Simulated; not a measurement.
Single-point calculation, with input and output: HfSc2N2

HfSc2N2 (I4/mmm, 5 atoms in the cell), computed with DFT PBE, scalar-relativistic, plane waves, PAW, spin-polarised.

The structure was made by a generator, so it may or may not be a known phase.

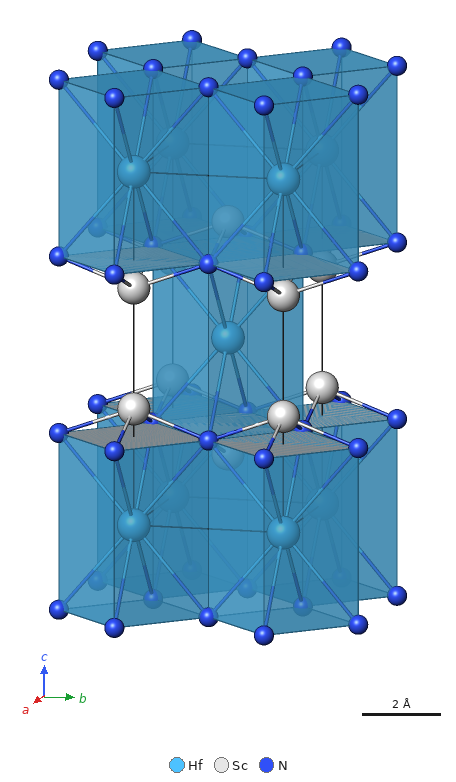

*The input geometry (polyhedral view of the cell 2 times as large as that of the calculation, set on its symmetry axes, seen slightly off an axis; polyhedra are completed across the faces of the cell).*

Input
```yaml
crystal:
  lattice:
    - [-2.0057693262, 2.0057693262, 4.671844927]
    - [2.0057693262, -2.0057693262, 4.671844927]
    - [2.0057693262, 2.0057693262, -4.671844927]
  atoms:
    - { symbol: Hf, position: [0.0, 0.0, 0.0] }
    - { symbol: Sc, position: [0.6711389962, 0.6711389962, 0.0], spin: 1.0 }
    - { symbol: Sc, position: [0.3288610038, 0.3288610038, 0.0], spin: 1.0 }
    - { symbol: "N", position: [0.75, 0.25, 0.5] }
    - { symbol: "N", position: [0.25, 0.75, 0.5] }
basis:
  ecutwfc: 420
kpoints:
  mp_grid: { grid: [6, 6, 6] }
hamiltonian:
  xc: pbe
scf:
  occupations: { method: gaussian, width: 0.1 }
  lower_state_search: "off"
output:
  forces: true
  stress: true
  eigenvalues: true
  populations: true
magnetization:
  spin_polarized: true
```

Machine: 1 thread of Arm Neoverse V2, 24 GiB of memory available, shared host.

Run as:
```bash
dft run input.yaml --threads 1 --pin off --max-ram 2560MiB --backend cpu --events-out ev --progress --plain --runs-dir out
```

Log
```
Engine: dft, aarch64-unknown-linux-gnu
Pseudopotentials: kind: paw
Pseudopotential: Hf, paw, valence charge 26, recommended cutoff 420 eV (normal), Hf.paw
Pseudopotential: Sc, paw, valence charge 11, recommended cutoff 420 eV (normal), Sc.paw
Pseudopotential: N, paw, valence charge 5, recommended cutoff 420 eV (normal), N.paw
Functional definition: PBE
  parameter kappa = 0.804
  parameter beta = 0.06672455060314922
  exchange = pbe_x(kappa = kappa, mu = beta*pi^2/3)
  correlation = pbe_c(beta = beta)
Crystal: 5 atoms, lattice volume = 75.181 Å³
Basis set: ecut = 420 eV, 1459 PW (Γ), exchange–correlation on 80×80×80 points (8 copies of the dense FFT grid, shifted against one another)
Bands: 36, of which v1, the nominal top of the filled ones, is band 29 counted from 1 (28 counted from 0)
Symmetry: 16 space group operations
Space group: I4/mmm (ITA 139), of the structure as read, at distance tolerance 4.2e-5 Å
Magnetic group: BNS 139.531 (UNI 1191), of the structure as read, at distance tolerance 4.2e-5 Å
k-points: 30 of 216
Non-local potential: Hf, projectors of the file, l = 0: 3, l = 1: 2, l = 2: 2, l = 3: 3
Non-local potential: Sc, projectors of the file, l = 0: 3, l = 1: 2, l = 2: 3, l = 3: 1
Non-local potential: N, projectors of the file, l = 0: 2, l = 1: 2, l = 2: 1
PAW form: soft (Blöchl's): semilocal exchange-correlation on the pseudo side does not see the compensation charge
PAW one-centre angular grid: Hf, 590 points (default); XC on 64 Gauss nodes
PAW one-centre angular grid: Sc, 590 points (default); XC on 64 Gauss nodes
PAW one-centre angular grid: N, 110 points (default); XC on 64 Gauss nodes
Initial density: superposition of atomic densities (chi_scale 0.1, normalization cell, long waves kept (reshape's long-wave potential 0.04 eV rms))
Starting moments: Σ|m| = 2 μB on 2 of 5 sites
Initial wavefunctions: pseudopotential atomic-orbital guess
Functional: x = pbe(κ = 0.804, μ = 0.2195149727645171), c = pbe(β = 0.06672455060314922)
iter 1 solved again at ethr=2.04e-3 eV; its pass at ethr=3.10e-3 eV (dr2=1.18e0 eV) is discarded
SCF iter   1: F=—  HF=-20763.745227 eV  |F-HF|=—  |Δ(HF+E_count)|=         —  Δρ=4.43e-2 (↑4.43e-2 ↓4.28e-2)  dr2=1.18e0  dr2_m=9.52e-1  M=0.370 μB ∫|m|=0.525 μB  β_m=0.30  ethr=2.04e-3  ⟨swp⟩=1.0  Hψ=9324  notcnv=0
preconditioner: auto → Kerker (q_TF=auto, 2.613 Å⁻¹)  [metal: Δε(μ)=0.006 eV  Ē_g=15.403 eV  σ=0.100 eV  W_gap=0.03  n_scr=30 (ndim 8)  ℏωp=29.0 eV  f_vac=0.000  D(μ)=3.41/eV (n_scr^D=32)]
spin=Collinear: Kerker preconditioning applied to the charge; magnetization (m = ρ↑ − ρ↓) channel mixes plain (no charge-response kernel on spin).
SCF iter   2: F=—  HF=-20763.819244 eV  |F-HF|=—  |Δ(HF+E_count)|=   7.40e-2  Δρ=3.22e-2 (↑3.22e-2 ↓3.16e-2)  dr2=7.37e-1  dr2_m=4.99e-1  M=0.358 μB ∫|m|=0.488 μB  β_m=0.30  ethr=2.04e-3  ⟨swp⟩=1.5  Hψ=2277  notcnv=0
SCF iter   3: F=—  HF=-20763.783000 eV  |F-HF|=—  |Δ(HF+E_count)|=   3.62e-2  Δρ=2.05e-2 (↑1.90e-2 ↓2.05e-2)  dr2=5.27e-2  dr2_m=2.57e-1  M=0.368 μB ∫|m|=0.475 μB  β_m=0.30  ethr=1.27e-3  ⟨swp⟩=2.2  Hψ=4278  notcnv=0  defer=1
SCF iter   4: F=—  HF=-20763.823101 eV  |F-HF|=—  |Δ(HF+E_count)|=   4.01e-2  Δρ=1.45e-2 (↑1.45e-2 ↓1.42e-2)  dr2=1.24e-2  dr2_m=1.38e-1  M=0.348 μB ∫|m|=0.440 μB  β_m=0.30  ethr=9.08e-5  ⟨swp⟩=2.0  Hψ=3349  notcnv=0  defer=8
SCF iter   5: F=—  HF=-20763.846555 eV  |F-HF|=—  |Δ(HF+E_count)|=   2.35e-2  Δρ=1.07e-2 (↑1.07e-2 ↓1.02e-2)  dr2=4.19e-3  dr2_m=7.39e-2  M=0.336 μB ∫|m|=0.418 μB  β_m=0.30  ethr=2.15e-5  ⟨swp⟩=2.3  Hψ=2920  notcnv=0  defer=8
SCF iter   6: F=—  HF=-20763.859653 eV  |F-HF|=—  |Δ(HF+E_count)|=   1.31e-2  Δρ=7.68e-3 (↑7.68e-3 ↓7.50e-3)  dr2=8.91e-4  dr2_m=3.95e-2  M=0.329 μB ∫|m|=0.402 μB  β_m=0.30  ethr=7.22e-6  ⟨swp⟩=2.0  Hψ=3205  notcnv=0  defer=8
SCF iter   7: F=—  HF=-20763.866825 eV  |F-HF|=—  |Δ(HF+E_count)|=   7.17e-3  Δρ=5.59e-3 (↑5.59e-3 ↓5.51e-3)  dr2=3.23e-4  dr2_m=2.12e-2  M=0.326 μB ∫|m|=0.392 μB  β_m=0.30  ethr=1.54e-6  ⟨swp⟩=2.0  Hψ=3886  notcnv=0  defer=8
Mixer restart at iter 7: flushing history
spin-set hold released at iteration 7 (site moments contracting): the magnetisation degrees of freedom join the quasi-Newton model from the next iteration; the mixer history was flushed
SCF iter   8: F=—  HF=-20763.870791 eV  |F-HF|=—  |Δ(HF+E_count)|=   3.97e-3  Δρ=4.10e-3 (↑4.10e-3 ↓4.04e-3)  dr2=1.93e-4  dr2_m=1.14e-2  M=0.325 μB ∫|m|=0.385 μB  β_m=0.65  ethr=5.57e-7  ⟨swp⟩=2.9  Hψ=3658  notcnv=0  defer=8
SCF iter   9: F=—  HF=-20763.875819 eV  |F-HF|=—  |Δ(HF+E_count)|=   5.03e-3  Δρ=3.22e-4 (↑3.22e-4 ↓3.22e-4)  dr2=3.62e-5  dr2_m=6.69e-5  M=0.331 μB ∫|m|=0.372 μB  β_m=0.73  ethr=3.33e-7  ⟨swp⟩=2.4  Hψ=3928  notcnv=0  defer=8
SCF iter  10: F=—  HF=-20763.875941 eV  |F-HF|=—  |Δ(HF+E_count)|=   1.22e-4  Δρ=2.51e-4 (↑2.40e-4 ↓2.51e-4)  dr2=1.19e-5  dr2_m=3.87e-5  M=0.341 μB ∫|m|=0.380 μB  β_m=0.86  ethr=6.24e-8  ⟨swp⟩=2.0  Hψ=3945  notcnv=0  defer=39
SCF iter  11: F=—  HF=-20763.876042 eV  |F-HF|=—  |Δ(HF+E_count)|=   1.01e-4  Δρ=2.03e-4 (↑2.03e-4 ↓1.88e-4)  dr2=6.39e-6  dr2_m=2.55e-5  M=0.354 μB ∫|m|=0.393 μB  β_m=0.93  ethr=2.06e-8  ⟨swp⟩=2.1  Hψ=3894  notcnv=0  defer=41
SCF iter  12: F=—  HF=-20763.876166 eV  |F-HF|=—  |Δ(HF+E_count)|=   1.24e-4  Δρ=1.55e-4 (↑1.50e-4 ↓1.55e-4)  dr2=6.22e-7  dr2_m=1.58e-5  M=0.376 μB ∫|m|=0.417 μB  β_m=0.97  ethr=1.10e-8  ⟨swp⟩=2.9  Hψ=4039  notcnv=0  defer=42
SCF iter  13: F=—  HF=-20763.876311 eV  |F-HF|=—  |Δ(HF+E_count)|=   1.45e-4  Δρ=8.94e-5 (↑8.94e-5 ↓5.68e-5)  dr2=1.14e-5  dr2_m=1.36e-6  M=0.415 μB ∫|m|=0.464 μB  β_m=0.83  ethr=1.07e-9  ⟨swp⟩=3.6  Hψ=5748  notcnv=0  defer=42
SCF iter  14: F=—  HF=-20763.876315 eV  |F-HF|=—  |Δ(HF+E_count)|=   4.60e-6  Δρ=3.62e-5 (↑3.14e-5 ↓3.62e-5)  dr2=4.57e-7  dr2_m=7.26e-7  M=0.431 μB ∫|m|=0.483 μB  β_m=0.84  ethr=1.07e-9  ⟨swp⟩=3.0  Hψ=5426  notcnv=0  defer=44
iter 15 did not close the SCF: its close was put off for a magnetic moment that had not settled (scf_convergence_deferred on its scf_iter line)
SCF iter  15: F=-20763.876318 eV  HF=-20763.876318 eV  |F-HF|=6.13e-8  |Δ(HF+E_count)|=   2.52e-6  Δρ=1.19e-5 (↑1.17e-5 ↓1.19e-5)  dr2=9.06e-8  dr2_m=8.56e-8  M=0.426 μB ∫|m|=0.477 μB  β_m=0.92  ethr=1.72e-10  ⟨swp⟩=7.0  Hψ=9867  notcnv=0
iter 16 did not close the SCF: its close was put off for a magnetic moment that had not settled (scf_convergence_deferred on its scf_iter line)
SCF iter  16: F=-20763.876318 eV  HF=-20763.876318 eV  |F-HF|=9.60e-8  |Δ(HF+E_count)|=   6.84e-8  Δρ=1.02e-5 (↑1.02e-5 ↓9.65e-6)  dr2=2.32e-8  dr2_m=6.53e-8  M=0.429 μB ∫|m|=0.481 μB  β_m=0.96  ethr=1.56e-10  ⟨swp⟩=3.0  Hψ=8531  notcnv=0
iter 17 did not close the SCF: its close was put off for a magnetic moment that had not settled (scf_convergence_deferred on its scf_iter line)
SCF iter  17: F=-20763.876318 eV  HF=-20763.876318 eV  |F-HF|=5.51e-9  |Δ(HF+E_count)|=   3.46e-7  Δρ=3.15e-6 (↑3.15e-6 ↓2.62e-6)  dr2=4.13e-9  dr2_m=5.15e-9  M=0.426 μB ∫|m|=0.478 μB  β_m=0.98  ethr=3.99e-11  ⟨swp⟩=2.6  Hψ=8544  notcnv=0
iter 18 did not close the SCF: its close was put off for a magnetic moment that had not settled (scf_convergence_deferred on its scf_iter line)
SCF iter  18: F=-20763.876318 eV  HF=-20763.876318 eV  |F-HF|=1.35e-10  |Δ(HF+E_count)|=   3.15e-8  Δρ=7.13e-7 (↑7.13e-7 ↓4.28e-7)  dr2=4.31e-10  dr2_m=1.66e-10  M=0.427 μB ∫|m|=0.479 μB  β_m=0.99  ethr=7.12e-12  ⟨swp⟩=1.4  Hψ=6726  notcnv=0
SCF iter  19: F=-20763.876318 eV  HF=-20763.876318 eV  |F-HF|=1.82e-11  |Δ(HF+E_count)|=  7.35e-10  Δρ=2.77e-7 (↑2.75e-7 ↓2.77e-7)  dr2=3.41e-11  dr2_m=4.63e-11  M=0.427 μB ∫|m|=0.479 μB  ethr=1.00e-12  ⟨swp⟩=1.0  Hψ=6265  notcnv=0
SCF 1 converged in 19 iterations: F = -20763.876318 eV  dr2 = 3.41e-11
  greatest PAW one-centre occupation: 0.998 electrons in one spin orbital (limit 2), on the Hf atom at site 0 (counted from 0), in its partial waves of l = 3
```

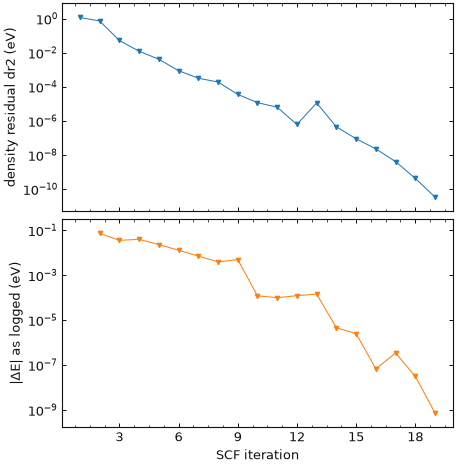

*Convergence of the self-consistent field: density residual dr2 and size of the energy change against the SCF iteration.*

The residual comes down, with one marked jump up, by a factor of about 20, at step 13.

```
SCF converged after 19 iterations
Magnetization: 0.4269 μB (29.2134 up, 28.7866 down)
Absolute magnetization: 0.4810 μB (∫|ρ↑−ρ↓|, with the PAW one-centre terms)
Spin contamination: 0.0051 ħ² per cell (⟨S²⟩ above its minimum at these occupations)
Per-site moments (μB) at R_I (Å): [(0.2182630221649594, 1.2675197801402054), (0.023151269569695893, 0.8814443182204156), (0.02315126956969585, 0.8814443182204156), (-0.012143604534562095, 0.8814443182204156), (-0.012143604534562077, 0.8814443182204156)]
Free energy (F): -20763.876318 eV
Harris-Foulkes:  -20763.876318 eV  (|F-HF|=1.82e-11)
Internal energy: -20763.858436 eV  (E = F + TS)
E sigma→0 (E₀):  -20763.867377 eV
Entropy (-TS):   -0.017882 eV (-3.576 meV/atom)
Fermi energy:    14.119202 eV
--- Per-component energies (eV) ---
  E_band       = -313.644639
  E_kinetic    = 1207.740591
  E_local      = -7595.623562  (includes V_loc(G=0)·N_el)
  E_nonlocal   = -991.178794
  E_hartree    = 3292.850333
  E_xc         = -630.299418
  E_vxc        = -679.257483  (∫ρ·V_xc dr)
  E_paw        = -9089.536013  (= ΣΔE_a)
  E_vpaw       = 1158.973561  (= ΣTr[D̂ρ^β])
  E_aug_tail   = 0.000210  (compensation charges beyond the density's cutoff)
  E_ewald      = -6957.811783
  E_smearing   = -0.017882  (= −TS)
  E_closure    = 0.000000  (closes the sum)
  Σ components = -20763.876318   (vs F -20763.876318, Δ=0.00e0)
--- Forces (eV/Å), atoms counted from 1 ---
  atom   1  Hf     0.00000000    -0.00000000    -0.00000000
  atom   2  Sc     0.00000000     0.00000000     0.01145452
  atom   3  Sc    -0.00000000     0.00000000    -0.01145452
  atom   4  N      0.00000000    -0.00000000    -0.00000000
  atom   5  N     -0.00000000     0.00000000     0.00000000
  max |Σ_I F_I| component: 3.47e-18 eV/Å
--- Stress (GPa, compression-positive) ---
        0.189195      -0.000000      -0.000000
       -0.000000       0.189195       0.000000
       -0.000000       0.000000       0.065975
  P = ⅓ Tr σ = 0.1481 GPa (1.481 kbar)
--- Band table (eV; the first three rows and the last of 60) ---
  k-point 0 ↑: bands = ["-49.2955", "-34.5855", "-34.5037", "-18.1801", "-17.7665", "-17.7665", "-13.4483", "-13.3720", "-13.3720", "-13.1766", "-13.1553", "-13.1553", "-0.5538", "0.4909", "0.7030", "0.7147", "0.7147", "0.7538", "0.8024", "0.8480", "0.8480", "9.4705", "9.9075", "9.9075", "10.1669", "10.4134", "12.4634", "12.4634", "14.1515", "14.1835", "15.3798", "15.5270", "15.5270", "16.6092", "16.6092", "17.3580"]
  k-point 1 ↑: bands = ["-49.2952", "-34.5758", "-34.5111", "-18.1788", "-17.7741", "-17.7733", "-13.4665", "-13.4169", "-13.3405", "-13.2228", "-13.1586", "-13.1507", "-0.2275", "0.5697", "0.7037", "0.7141", "0.7158", "0.7537", "0.8046", "0.8480", "0.8480", "9.2780", "10.0704", "10.1035", "10.2398", "10.2782", "11.9164", "12.6613", "13.9696", "14.3042", "15.2416", "15.2954", "15.7117", "16.2298", "16.4403", "17.7682"]
  k-point 2 ↑: bands = ["-49.2947", "-34.5563", "-34.5259", "-18.1744", "-17.7901", "-17.7895", "-13.5233", "-13.5049", "-13.3267", "-13.2743", "-13.1412", "-13.1298", "0.4654", "0.7048", "0.7051", "0.7127", "0.7368", "0.7530", "0.8294", "0.8480", "0.8503", "9.0228", "9.0260", "10.2604", "10.3994", "11.1177", "12.2178", "12.7986", "13.0236", "14.1938", "14.7845", "15.6592", "15.8261", "16.5753", "16.6196", "17.2328"]
  k-point 29 ↓: bands = ["-49.2051", "-34.5433", "-34.4877", "-18.0725", "-17.6228", "-17.6228", "-13.3537", "-13.3537", "-13.2873", "-13.2743", "-13.1168", "-13.1168", "-0.4070", "0.4968", "0.7291", "0.7336", "0.7336", "0.7417", "0.7809", "0.8823", "0.8823", "7.8916", "10.1022", "10.1022", "11.0217", "11.7577", "12.1931", "12.1931", "13.9020", "15.2954", "15.5463", "15.5665", "15.5665", "16.3449", "16.7794", "16.7794"]
--- Löwdin populations: 5 sites ---
  site symbol       q [e]    m [muB]
     0     Hf     25.5212     0.3309
     1     Sc     10.3945     0.0553
     2     Sc     10.3945     0.0553
     3      N      5.7397    -0.0135
     4      N      5.7397    -0.0135
  spilling = 0.003630 (of n_electrons = 58.000000)
```

File populations.tsv
```
# site	symbol	l	j	q_up	q_dn
# orbitals = lowdin
# n_electrons = 58.000000
# spilling = 0.003630
0	Hf	0_5S	-	0.983545	0.983505
0	Hf	0_6S	-	0.405802	0.396114
0	Hf	1_5P	-	2.989011	2.988842
0	Hf	2_5D	-	1.548546	1.227484
0	Hf	3_4F	-	6.999145	6.999187
1	Sc	0_3S	-	0.975000	0.974821
1	Sc	0_4S	-	0.283113	0.281532
1	Sc	1_3P	-	2.990358	2.989445
1	Sc	2_3D	-	0.976421	0.923785
2	Sc	0_3S	-	0.975000	0.974821
2	Sc	0_4S	-	0.283113	0.281532
2	Sc	1_3P	-	2.990358	2.989445
2	Sc	2_3D	-	0.976421	0.923785
3	N	0_2S	-	0.800232	0.800444
3	N	1_2P	-	2.062845	2.076139
4	N	0_2S	-	0.800232	0.800444
4	N	1_2P	-	2.062845	2.076139
```

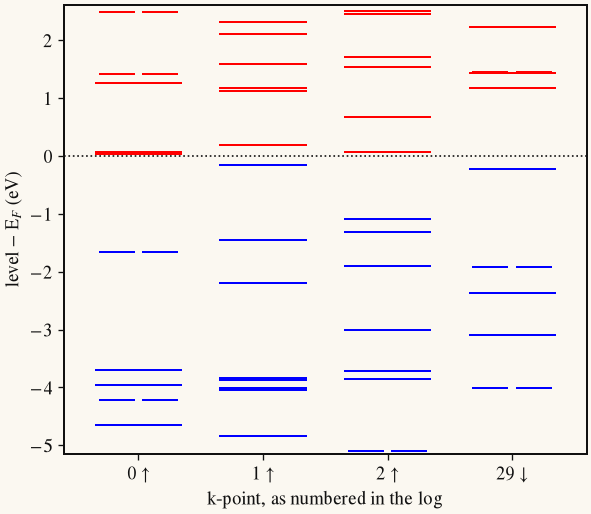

*Kohn–Sham levels near the Fermi level (dotted) at the few k-points that the log prints; levels within 0.02 eV of each other stand side by side.*

The system is metallic on the full mesh.

Results in brief

```json
{"quantity": "outcome", "value": "converged"}
{"quantity": "space group (tolerance 0.01 Å)", "value": "I4/mmm (139)"}
{"quantity": "electrons treated", "value": "58"}
{"quantity": "free energy", "value": "−20763.8763 eV"}
{"quantity": "Fermi energy", "value": "14.119 eV"}
{"quantity": "gap on the k-point mesh", "value": "none (metallic)"}
{"quantity": "net moment of the cell", "value": "0.43 μB"}
{"quantity": "integrated absolute moment", "value": "0.48 μB"}
{"quantity": "pressure", "value": "0.15 GPa"}
{"quantity": "largest force (length of the vector)", "value": "0.011 eV/Å"}
{"quantity": "wall time", "value": "24 s"}
{"quantity": "peak memory", "value": "0.46 GiB"}
```

Notes

Spin–orbit coupling is left out, which matters for Hf.
